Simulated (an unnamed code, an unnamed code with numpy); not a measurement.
# GaAs: band edges, effective masses and transport, part 2 of 2

How do electrons and holes move in GaAs? Find the band edges, their curvature and the transport coefficients against doping.

unnamed code; DFT r2SCAN, scalar-relativistic, plane waves, PAW; PAW set soft_1.

So far, gap on the ground-state mesh (eV): step 2 (a first look on a coarse mesh) 1.02; step 3 (relaxing cell and atoms, k-mesh 8×8×8, smearing width 0.02 eV) 0.970; step 8 (k-mesh 8×8×8, smearing width 0.01 eV, other band count) 0.970.

### 9. Boltzmann transport at constant relaxation time

The bands are interpolated by star functions and summed on a fine mesh. With rigid bands and one relaxation time τ, the Seebeck coefficient is free of τ and the conductivities scale with it.

This step: DFT r2SCAN, scalar-relativistic, plane waves, PAW; PAW set soft_1 (unnamed code with numpy post-processing).

Numbers from this step:

* hole density-of-states mass at 300 K: 1.09 m_e, all valleys
* electron density-of-states mass at 300 K: 0.0606 m_e, all valleys; rough where light
* gap used: 0.9699 eV

Rigid bands, constant relaxation time; rows that the mesh does not resolve are left out; x, y and z agree. Transport, by row, the first 40 of 43 rows:

```tsv
T (K)	doping (cm^-3, + holes)	mu - E_VBM (eV)	S x (uV/K)	sigma/tau x (1/(Ω m s))	kappa_e/tau x (W/(m K s))	S² sigma/tau x (W/(m K² s))	R_H, B along z (cm³/C)	Lorenz number (1e-8 V²/K²)	conductivity mass (m_e)	minority/majority carriers	mean S with tau ~ 1/DOS (uV/K)
300	-1.00e21	1.759	-31.5	1.30e20	9.55e14	1.29e11	-0.00515	2.46	0.217	8.00e-32	15.1
300	-3.00e20	1.55	-44.8	4.84e19	3.41e14	9.71e10	-0.0179	2.35	0.175	8.70e-28	-21.4
300	-1.00e20	1.435	-74.7	1.90e19	1.39e14	1.06e11	-0.0579	2.43	0.148	2.30e-25	22.4
300	-3.00e19	1.345	-69	7.49e18	6.97e13	3.57e10	-0.207	3.1	0.113	2.40e-23	50.2
300	1.00e17	0.1461	734	7.20e15	4.39e10	3.88e9	77.2	2.03	0.391	5.40e-14	659.5
300	1.00e18	0.0863	535.9	7.21e16	4.39e11	2.07e10	7.71	2.03	0.391	5.40e-16	461.6
300	3.00e18	0.0573	441.8	2.17e17	1.32e12	4.24e10	2.56	2.03	0.39	5.80e-17	368.2
300	1.00e19	0.0242	340.1	7.30e17	4.40e12	8.45e10	0.756	2.01	0.386	4.90e-18	268.7
300	3.00e19	-0.0095	250.6	2.24e18	1.32e13	1.41e11	0.242	1.96	0.378	4.40e-19	186.9
300	1.00e20	-0.0567	157.6	7.80e18	4.42e13	1.94e11	0.0665	1.89	0.361	2.10e-20	120.5
300	3.00e20	-0.1266	79.5	2.38e19	1.48e14	1.51e11	0.02	2.07	0.355	4.70e-22	60.6
300	1.00e21	-0.2835	35.6	7.04e19	5.09e14	8.92e10	0.00547	2.41	0.401	3.30e-25	17.3
600	-1.00e21	1.742	-60.8	1.26e20	1.88e15	4.66e11	-0.00521	2.49	0.224	2.10e-16	9.5
600	-3.00e20	1.537	-88.7	4.70e19	6.63e14	3.70e11	-0.0181	2.35	0.18	3.80e-14	-12.6
600	-1.00e20	1.409	-126.8	1.84e19	2.90e14	2.95e11	-0.059	2.63	0.153	1.30e-12	51.4
600	-3.00e19	1.295	-130	7.03e18	1.50e14	1.19e11	-0.215	3.56	0.12	4.10e-11	21.2
600	-1.00e19	1.176	-118.2	3.05e18	5.92e13	4.26e10	-0.647	3.23	0.0924	1.20e-9	-42.9
600	-1.00e18	0.9752	-240.9	3.82e17	5.21e12	2.22e10	-6.38	2.27	0.0738	5.90e-7	-190.9
600	-1.00e17	0.8441	-430.4	3.93e16	5.08e11	7.28e9	-63.7	2.16	0.0718	7.50e-5	-381.1
600	1.00e17	0.3528	815.6	7.62e15	8.61e10	5.07e9	64.8	1.88	0.37	7.70e-5	717.8
600	1.00e18	0.2336	618	7.62e16	7.84e11	2.91e10	6.5	1.72	0.37	7.70e-7	566.7
600	3.00e18	0.1764	523.5	2.29e17	2.35e12	6.27e10	2.16	1.71	0.37	8.40e-8	472.8
600	1.00e19	0.113	420	7.63e17	7.86e12	1.35e11	0.647	1.72	0.369	7.40e-9	370.4
600	3.00e19	0.0527	326.2	2.30e18	2.38e13	2.44e11	0.213	1.73	0.368	7.70e-10	279.1
600	1.00e20	-0.0212	225.2	7.69e18	8.16e13	3.90e11	0.0621	1.77	0.366	5.50e-11	184.9
600	3.00e20	-0.1104	138.8	2.28e19	2.64e14	4.40e11	0.0197	1.93	0.37	3.30e-12	105
600	1.00e21	-0.2751	71.1	6.98e19	9.46e14	3.53e11	0.00544	2.26	0.404	4.10e-14	40.2
900	-1.00e21	1.717	-91	1.22e20	2.70e15	1.01e12	-0.00527	2.47	0.232	4.30e-11	2.6
900	-3.00e20	1.51	-129.9	4.49e19	9.87e14	7.58e11	-0.0185	2.44	0.188	2.10e-9	9.8
900	-1.00e20	1.367	-172.6	1.74e19	4.41e14	5.19e11	-0.0605	2.81	0.162	3.90e-8	28.8
900	-3.00e19	1.232	-195.7	6.41e18	2.11e14	2.46e11	-0.222	3.66	0.132	7.50e-7	-22.5
900	-1.00e19	1.112	-214.9	2.60e18	9.06e13	1.20e11	-0.685	3.88	0.109	1.10e-5	-84.7
900	-3.00e18	0.9917	-271.8	8.87e17	2.92e13	6.55e10	-2.28	3.65	0.0953	1.70e-4	-166.3
900	-1.00e18	0.8954	-349.2	3.11e17	1.01e13	3.79e10	-6.8	3.59	0.0907	0.0017	-250.1
900	-1.00e17	0.7225	-478.9	3.81e16	3.66e12	8.74e9	-54.6	10.7	-	0.14	-430.8
900	1.00e17	0.569	274.6	1.38e16	7.27e12	1.04e9	-37.7	58.3	-	0.14	-560.6
900	1.00e18	0.4017	652.9	7.56e16	2.46e12	3.22e10	5.74	3.62	0.374	0.0019	189.1
900	3.00e18	0.3164	569.3	2.25e17	3.93e12	7.28e10	2.01	1.94	0.376	2.10e-4	458.1
900	1.00e19	0.222	467	7.48e17	1.18e13	1.63e11	0.606	1.75	0.377	1.80e-5	414
900	3.00e19	0.1341	373	2.24e18	3.52e13	3.12e11	0.201	1.74	0.377	2.00e-6	325.9
```

Mean of the diagonal. The Seebeck coefficient by p-type doping:

```tsv
p-type doping (cm^-3)	300 K (μV/K)	600 K (μV/K)	900 K (μV/K)
1.0e17	734	816	275
1.0e18	536	618	653
3.0e18	442	524	569
1.0e19	340	420	467
3.0e19	251	326	373
1.0e20	158	225	271
3.0e20	79.5	139	183
1.0e21	35.6	71.1	103
```

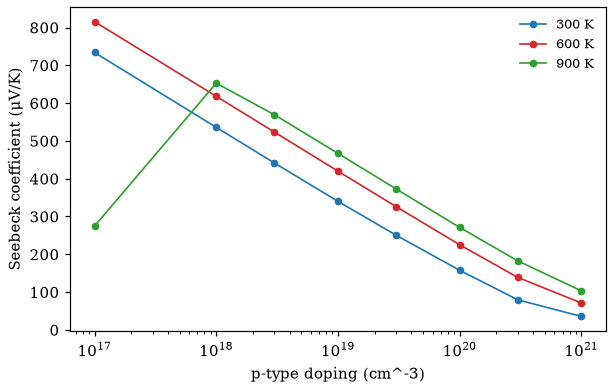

Seebeck coefficient, plotted against p-type doping.

Table of density of states by energy, zero at the valence-band maximum; read off at these points:

```tsv
energy (eV)	density of states (states/eV/cell)
-1.50	1.22
-1.25	1.26
-1.00	0.768
-0.75	0.538
-0.50	0.345
-0.25	0.219
0.00	0.014
0.25	0
0.50	0
0.75	0
1.00	0.001
1.25	0.0035
1.50	0.067
1.75	0.243
2.00	0.574
2.25	0.895
```

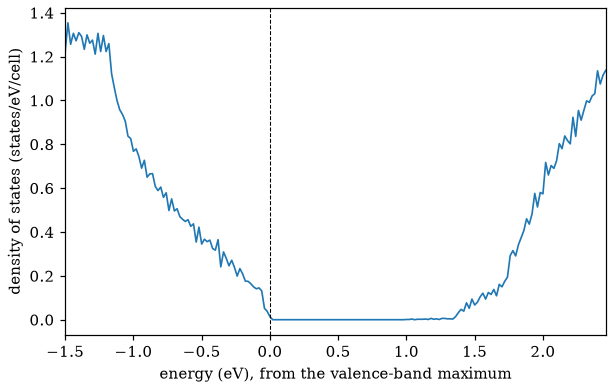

Density of states against energy.

The hot, lightly doped rows show conduction by both carriers. Its onset is set by the gap, which a semilocal level does not get right.

Settings: bands on 18×18×18 points, 1247 star functions (5 a point), sums on 108×108×108; no shift of the gap.

The thermal density-of-states mass of electrons, 0.061 mₑ, differs from 0.051 mₑ from the curvature and the valley count: the sum on the mesh is rough for so light a band.

### 10. Outcome

| Property | Result |
| --- | --- |
| gap | 0.970 eV, direct |
| valence-band maximum | Γ |
| conduction-band minimum | Γ |
| electron masses (mₑ) | 0.0512, 0.0512, 0.0512 |
| hole masses along [100], from the top branch down (mₑ) | 0.341, 0.341, 0.0507 |
| hole masses along [111], from the top branch down (mₑ) | 0.794, 0.794, 0.0434 |
| Seebeck coefficient at 300 K, p-type 1e19 cm⁻³ (x, y, z) | 340, 340, 340 µV/K |

**Reading.** GaAs has a direct gap of 0.97 eV at this level, from Γ to Γ, with conductivity masses of 0.051 mₑ (from the curvature) for electrons and 0.39 mₑ (thermal average) for holes. The conduction valley is nearly isotropic. It turns non-parabolic quickly (1.1 per eV), so the mass rises with filling. The valence top is 3-fold degenerate, so holes have several branches whose masses depend on direction. Spin–orbit coupling, left out here, would split a branch off, which lowers the hole density of states and the p-type Seebeck coefficient. At 1e20 cm⁻³ and 300 K the power factor over τ is larger for holes, by a factor of 1.8; equal relaxation times are assumed, which favours heavy bands. At low doping and high temperature, carriers excited across this gap cut the Seebeck coefficient and raise the Lorenz number. In a two-band k·p picture mₑ/m* = 1 + E_P/E_g, which gives a Kane energy of 18 eV: the mass scales with the gap, so a level that opens the gap makes the electrons heavier. Between 1e17 and 1e18 cm⁻³ the Seebeck coefficient of holes falls by 198 µV/K, the (k/e) ln 10 = 198 µV/K a decade of a non-degenerate gas. Semilocal functionals usually give gaps that are too small, and light masses that are too light along with them. Spin–orbit coupling is left out, which can shift and split bands of the heavier elements. The PAW files were made for PBE, whichever functional acts on the valence electrons.

Computed beside measured:

| quantity | measured | r2SCAN |
| --- | --- | --- |
| band gap (direct gap) (eV) | 1.418 | 0.97 (-0.45 eV) |

Measured values from arxiv:0805.2212 (2008).

How well it matches: The band gap is off by -0.45 eV: a clear miss. Local and semilocal functionals usually give gaps below the measured ones. An optical gap can lie under the band gap by the exciton's binding. Zero-point and thermal motion shift the measured gap.

Measured cost of this study's runs, whether or not they are used above (unnamed code, r2SCAN, GaAs, 2 atoms, cutoff 500 eV), all on 4 threads of Arm Neoverse V2, shared host:

| run | k-mesh | dense mesh | runs | wall time |
| --- | --- | --- | --- | --- |
| SCF | 6×6×6 | – | 1 | 1.4 s |
| cell relaxation | 8×8×8 | – | 2 | 4.2 to 7.6 s each |
| SCF, dense-mesh levels and bands, from a saved state | 8×8×8 | 18×18×18 | 1 | 8 s |
| SCF and states at listed k-points, from a saved state | 8×8×8 | – | 3 | 2.5 to 8.5 s each |

Each time is that of one step. Some steps read the files of earlier runs, which need not all be listed here.

[Launcher and loader lines and one remark on files are left out of these logs.]

[Logs are printed without paths, hosts, clocks, repeated set-up lines and the standing remarks that a program may print on its own settings, such as how far it seeks lower states.]

[Hosts, paths, dates, database ids (printed as entryN), source tags and the programs' standing remarks are cut or masked in the printed files.]
